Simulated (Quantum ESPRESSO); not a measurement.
# Band structure of AlN

AlN (space group P6₃mc, No. 186); a = 3.146 Å and c = 4.958 Å. These bands were computed with PBEsol in Quantum ESPRESSO (a plane-wave cutoff of 612 eV and 6 × 6 × 4 k-points). Dots are the computed points. Zero is the top of the valence band.

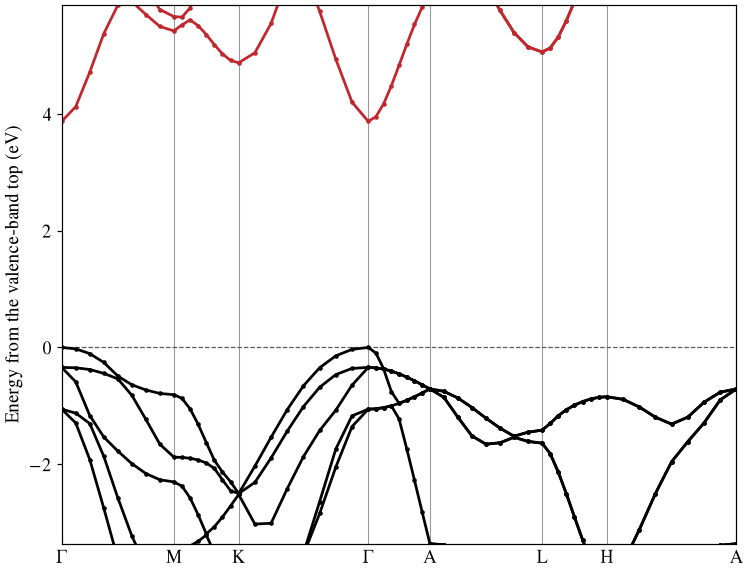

**Where on the path does the valence band peak?** At Γ.

**Where does the lowest empty state lie?** At Γ.

**Is the gap on this path direct, and how large is it?** Direct, 3.87 eV.

Gaps from PBEsol tend to fall short of measured ones, often by a third or more.

Measured cost: 3.8 s on 4 MPI ranks of Arm Neoverse V2, shared host (Quantum ESPRESSO's pw.x, bands at fixed density, PBEsol, AlN, 4 atoms, cutoff 45 Ry). The earlier runs whose files it reads are not counted.

[This study's Quantum ESPRESSO runs used version 7.5.]
